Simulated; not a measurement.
# Ga2N2H6: a spread of methods and bases

Aim: run Ga2N2H6 under a spread of inputs, and see what each costs and gives.

Program: an electronic-structure code, Gaussian basis. Level of theory: the settings change from run to run. These are calculated values, not measurements.

## 1. The geometry

The geometry comes from an earlier relaxation with PBE0-D4 in a triple-zeta def2 set; it is a stationary point, not always the lowest conformer.

SMILES `[NH2][Ga]([NH2])[GaH2]`, 10 atoms, charge 0, spin multiplicity 1.

Atoms are counted from 1 here; the program's logs count them from 0.

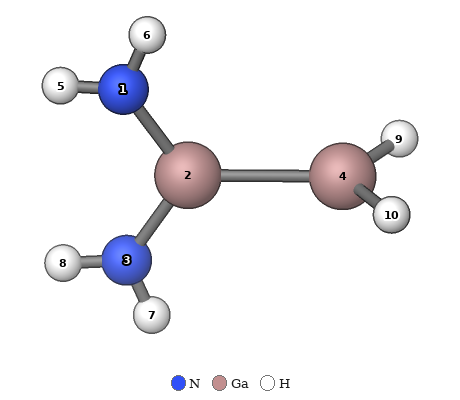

The structure; nitrogen blue, gallium pink, hydrogen white; atoms are numbered from 1 in the order of the file.

## 2. PBE0/def2-TZVP

Set apart from the defaults: charge +1, multiplicity 2, D4 dispersion.

in.yaml reads:

```yaml
crystal:
  periodic: [false, false, false]
  atoms:
    - {symbol: N, position_ang: [-1.796638, 0.293877, -0.648576]}
    - {symbol: Ga, position_ang: [-0.122108, -0.124795, -0.049070]}
    - {symbol: N, position_ang: [0.206186, -1.921393, 0.007575]}
    - {symbol: Ga, position_ang: [1.529340, 1.565123, 0.616543]}
    - {symbol: H, position_ang: [-2.447780, -0.384400, -1.007459]}
    - {symbol: H, position_ang: [-2.098117, 1.231954, -0.845448]}
    - {symbol: H, position_ang: [1.031898, -2.323006, 0.415674]}
    - {symbol: H, position_ang: [-0.490930, -2.623239, -0.177573]}
    - {symbol: H, position_ang: [2.565947, 2.173775, -0.404755]}
    - {symbol: H, position_ang: [1.622213, 2.112114, 2.093089]}
basis:
  gaussian: {orbitals: def2-TZVP}
total_charge: 1
magnetization: {spin_polarized: true, initial_magnetization: 1}
hamiltonian: {xc: {name: PBE0}, dispersion: d4}
```

Launch:

```console
$ dft run in.yaml --threads 4 --pin off --events-out ev --progress --plain --max-ram 10444MiB
```

What it wrote:

```text
Functional definition: PBE0
  name "PBE0"
  cite "Adamo & Barone, J. Chem. Phys. 110, 6158 (1999) doi:10.1063/1.478522"
  cite "Perdew, Burke & Ernzerhof, Phys. Rev. Lett. 77, 3865 (1996) doi:10.1103/PhysRevLett.77.3865"
  parent pbe
  parameter a = 0.25
  parameter kappa = 0.804
  parameter beta = 0.06672455060314922
  exchange = (1 - a)*pbe_x(kappa = kappa, mu = beta*pi^2/3) + a*exact_x
  correlation = pbe_c(beta = beta)
1400 factors; their error is unknown
mean field evaluation 1: about -107779.3138 eV, gradient 8.5e1 eV
mean field evaluation 2: about -107532.8505 eV, gradient 1.7e2 eV
mean field evaluation 4: about -107806.2953 eV, gradient 2.9e1 eV
mean field evaluation 8: about -107809.7852 eV, gradient 1.9e0 eV
mean field evaluation 16: about -107810.1879 eV, gradient 6.8e-2 eV
mean field evaluation 32: about -107809.4893 eV, gradient 9.0e0 eV
mean field -107810.18797780 eV, -3961.9513318142 hartree, gradient 2.4e-5 eV, S^2 0.776985; 5 other end points of the search recorded, 0 dependent functions left out
reference -107810.18801111 eV, -3961.9513330383 hartree; 41, 40 occupied and 153, 154 virtual orbitals, 1400 factors
Total energy: -107810.34739994 eV, -3961.9571904695 hartree
```

Run time: 9.5 s. Hardware: 4 threads of Arm Neoverse V2, shared host; peak memory 0.88 GiB.

⟨S²⟩ 0.777.

## 3. wB97X-V/6-31G*

This run has charge +1, multiplicity 2, a grid of angular degree 11.

Edit in.yaml of step 2 so:

```diff
@@ -14,5 +14,6 @@
 basis:
-  gaussian: {orbitals: def2-TZVP}
+  gaussian: {orbitals: "6-31G*", final_grid: {core_spheres: 5, valence_spheres: 4, degree: 11}}
 total_charge: 1
 magnetization: {spin_polarized: true, initial_magnetization: 1}
-hamiltonian: {xc: {name: PBE0}, dispersion: d4}
+hamiltonian: {xc: {name: wB97X-V}}
+output: {forces: true}
```

Same command.

What it wrote, cut to the lines that bear on the results:

```text
Functional definition: wB97X-V
  name "wB97X-V"
  cite "Mardirossian & Head-Gordon, Phys. Chem. Chem. Phys. 16, 9904 (2014) doi:10.1039/C3CP54374A"
  cite "Becke, J. Chem. Phys. 107, 8554 (1997) doi:10.1063/1.475007"
  cite "Vydrov & Van Voorhis, J. Chem. Phys. 133, 244103 (2010) doi:10.1063/1.3521275"
[...]
      + integral(e_c_pw_opposite_spin*poly(b97_u_opposite, cos0, cos1)) + vv10(b, c)
1086 factors; integrals over basis functions are off by at most 7.1e-4 eV
306 factors; integrals over basis functions are off by at most 3.3e-6 eV
[...]
mean field -107800.16916908 eV, -3961.5831473847 hartree, gradient 2.4e-5 eV, S^2 0.790715; 4 other end points of the search recorded, 0 dependent functions left out
[...]
reference -107800.16916710 eV, -3961.5831473120 hartree; 41, 40 occupied and 71, 72 virtual orbitals, 1086 factors
Total energy: -107800.16916710 eV, -3961.5831473120 hartree
Atom 0 at    -1.796638     0.293877    -0.648576 Å, force    -0.280058    -0.731516    -0.258131 eV/Å
Atom 1 at    -0.122108    -0.124795    -0.049070 Å, force     1.271824     1.301995     0.512803 eV/Å
Atom 2 at     0.206186    -1.921393     0.007575 Å, force    -0.744801    -0.318429    -0.155683 eV/Å
Atom 3 at     1.529340     1.565123     0.616543 Å, force     0.793688     0.812244     0.320006 eV/Å
Atom 4 at    -2.447780    -0.384400    -1.007459 Å, force    -0.525058    -0.323307    -0.298671 eV/Å
Atom 5 at    -2.098117     1.231954    -0.845448 Å, force    -0.242032     0.641023     0.038433 eV/Å
Atom 6 at     1.031898    -2.323006     0.415674 Å, force     0.630744    -0.243026     0.118372 eV/Å
Atom 7 at    -0.490930    -2.623239    -0.177573 Å, force    -0.358756    -0.580893    -0.057378 eV/Å
Atom 8 at     2.565947     2.173775    -0.404755 Å, force    -0.295969    -0.281915    -0.045464 eV/Å
Atom 9 at     1.622213     2.112114     2.093089 Å, force    -0.249583    -0.276175    -0.174287 eV/Å
Dipole moment:    -0.911928    -0.933373    -0.367782 e Å
```

It took 11 s on 4 threads of Arm Neoverse V2, shared host.

Largest force 1.891 eV/Å, ⟨S²⟩ 0.791.

## 4. r2SCAN/def2-SVPD

Edit in.yaml of step 3 so:

```diff
@@ -14,6 +14,4 @@
 basis:
-  gaussian: {orbitals: "6-31G*", final_grid: {core_spheres: 5, valence_spheres: 4, degree: 11}}
-total_charge: 1
-magnetization: {spin_polarized: true, initial_magnetization: 1}
-hamiltonian: {xc: {name: wB97X-V}}
+  gaussian: {orbitals: def2-SVPD}
+hamiltonian: {xc: {name: r2SCAN}}
 output: {forces: true}
```

Launched as before.

What it wrote, cut to the lines that bear on the results:

```text
Functional definition: r2SCAN
  name "r2SCAN"
  cite "Furness, Kaplan, Ning, Perdew & Sun, J. Phys. Chem. Lett. 11, 8208 (2020) doi:10.1021/acs.jpclett.0c02405"
  cite "Furness, Kaplan, Ning, Perdew & Sun, J. Phys. Chem. Lett. 11, 9248 (2020) doi:10.1021/acs.jpclett.0c03077"
  parent r2scan
[...]
1564 factors; their error is unknown
[...]
mean field -107817.33093120 eV, -3962.2138305100 hartree, gradient 3.7e-5 eV, S^2 0.000000; 0 other end points of the search recorded, 0 dependent functions left out
[...]
reference -107817.33095028 eV, -3962.2138312112 hartree; 41, 41 occupied and 123, 123 virtual orbitals, 1564 factors
Total energy: -107817.33095028 eV, -3962.2138312112 hartree
Atom 0 at    -1.796638     0.293877    -0.648576 Å, force     0.304093    -0.101851     0.085426 eV/Å
Atom 1 at    -0.122108    -0.124795    -0.049070 Å, force     0.170195     0.173855     0.068295 eV/Å
Atom 2 at     0.206186    -1.921393     0.007575 Å, force    -0.092105     0.318750     0.000111 eV/Å
Atom 3 at     1.529340     1.565123     0.616543 Å, force    -0.027074    -0.027750    -0.010887 eV/Å
Atom 4 at    -2.447780    -0.384400    -1.007459 Å, force    -0.227156    -0.183684    -0.091347 eV/Å
Atom 5 at    -2.098117     1.231954    -0.845448 Å, force    -0.133009     0.263631    -0.039270 eV/Å
Atom 6 at     1.031898    -2.323006     0.415674 Å, force     0.242471    -0.151407     0.083397 eV/Å
Atom 7 at    -0.490930    -2.623239    -0.177573 Å, force    -0.181973    -0.234963    -0.073553 eV/Å
Atom 8 at     2.565947     2.173775    -0.404755 Å, force    -0.056105    -0.030878     0.065476 eV/Å
Atom 9 at     1.622213     2.112114     2.093089 Å, force     0.000663    -0.025703    -0.087648 eV/Å
Dipole moment:    -0.120019    -0.122839    -0.048502 e Å
```

It took 3.9 s on 4 threads of Arm Neoverse V2, shared host.

Largest force 0.332 eV/Å, dipole 0.86 D.

## 5. HSE06/cc-pVDZ

Set apart from the defaults: density fitting with cc-pVTZ-jkfit, D4 dispersion.

Edit in.yaml of step 4 so:

```diff
@@ -14,4 +14,4 @@
 basis:
-  gaussian: {orbitals: def2-SVPD}
-hamiltonian: {xc: {name: r2SCAN}}
+  gaussian: {orbitals: cc-pVDZ, fitting: {mean_field: cc-pVTZ-jkfit}}
+hamiltonian: {xc: {name: HSE06}, dispersion: d4}
 output: {forces: true}
```

The command is unchanged.

What it wrote, cut to the lines that bear on the results:

```text
Functional definition: HSE06
  name "HSE06"
  cite "Heyd, Scuseria & Ernzerhof, J. Chem. Phys. 118, 8207 (2003) doi:10.1063/1.1564060"
  cite "Krukau, Vydrov, Izmaylov & Scuseria, J. Chem. Phys. 125, 224106 (2006) doi:10.1063/1.2404663"
  cite "Heyd & Scuseria, J. Chem. Phys. 120, 7274 (2004) doi:10.1063/1.1668634"
  cite "Ernzerhof & Perdew, J. Chem. Phys. 109, 3313 (1998) doi:10.1063/1.476928"
  cite "Perdew, Burke & Ernzerhof, Phys. Rev. Lett. 77, 3865 (1996) doi:10.1103/PhysRevLett.77.3865"
  parent pbe
[...]
  # The whole range is PBE's own exchange, as in plane waves. The composition of these papers is wPBEh.
[...]
752 factors; integrals over basis functions are off by at most 4.6e-2 eV
752 factors; integrals over basis functions are off by at most 1.8e-7 eV
[...]
Atom 0 at    -1.796638     0.293877    -0.648576 Å, force     0.278414    -0.074827     0.207926 eV/Å
Atom 1 at    -0.122108    -0.124795    -0.049070 Å, force     0.053599     0.054528     0.021250 eV/Å
Atom 2 at     0.206186    -1.921393     0.007575 Å, force    -0.020017     0.339371    -0.103434 eV/Å
Atom 3 at     1.529340     1.565123     0.616543 Å, force    -0.042390    -0.043414    -0.017064 eV/Å
Atom 4 at    -2.447780    -0.384400    -1.007459 Å, force    -0.235122    -0.217260    -0.141284 eV/Å
Atom 5 at    -2.098117     1.231954    -0.845448 Å, force    -0.129330     0.317107    -0.091173 eV/Å
Atom 6 at     1.031898    -2.323006     0.415674 Å, force     0.272748    -0.170197     0.148899 eV/Å
Atom 7 at    -0.490930    -2.623239    -0.177573 Å, force    -0.230502    -0.259272    -0.046497 eV/Å
Atom 8 at     2.565947     2.173775    -0.404755 Å, force     0.041048     0.027502    -0.027650 eV/Å
Atom 9 at     1.622213     2.112114     2.093089 Å, force     0.011552     0.026462     0.049026 eV/Å
Dipole moment:    -0.157642    -0.161352    -0.063682 e Å
```

Run time: 1.5 s. Hardware: 4 threads of Arm Neoverse V2, shared host.

Largest force 0.355 eV/Å, dipole 1.13 D.

## 6. SPW92/aug-pcseg-2

Edit in.yaml of step 5 so:

```diff
@@ -14,4 +14,3 @@
 basis:
-  gaussian: {orbitals: cc-pVDZ, fitting: {mean_field: cc-pVTZ-jkfit}}
-hamiltonian: {xc: {name: HSE06}, dispersion: d4}
-output: {forces: true}
+  gaussian: {orbitals: aug-pcseg-2}
+hamiltonian: {xc: {name: SPW92}}
```

Launched as before.

What it wrote:

```text
Functional definition: SPW92
  name "SPW92"
  cite "Dirac, Proc. Camb. Phil. Soc. 26, 376 (1930) doi:10.1017/S0305004100016108"
  cite "Slater, Phys. Rev. 81, 385 (1951) doi:10.1103/PhysRev.81.385"
  cite "Perdew & Wang, Phys. Rev. B 45, 13244 (1992) doi:10.1103/PhysRevB.45.13244"
  exchange = slater_x
  correlation = pw_c
1626 factors; their error is unknown
mean field evaluation 1: about -107623.6971 eV, gradient 1.2e2 eV
mean field evaluation 2: about -107473.5165 eV, gradient 2.2e2 eV
mean field evaluation 4: about -107648.0692 eV, gradient 2.4e1 eV
mean field evaluation 8: about -107649.2107 eV, gradient 1.9e-1 eV
mean field evaluation 16: about -107649.1634 eV, gradient 5.4e-4 eV
mean field -107649.16340780 eV, -3956.0337880130 hartree, gradient 4.1e-5 eV, S^2 0.000000; 0 other end points of the search recorded, 0 dependent functions left out
reference -107649.16348376 eV, -3956.0337908044 hartree; 41, 41 occupied and 307, 307 virtual orbitals, 1626 factors
Total energy: -107649.16348376 eV, -3956.0337908044 hartree
```

Wall time 2.8 s (4 threads of Arm Neoverse V2, shared host); peak memory 0.66 GiB.

(Continued in part 2 of 2.)
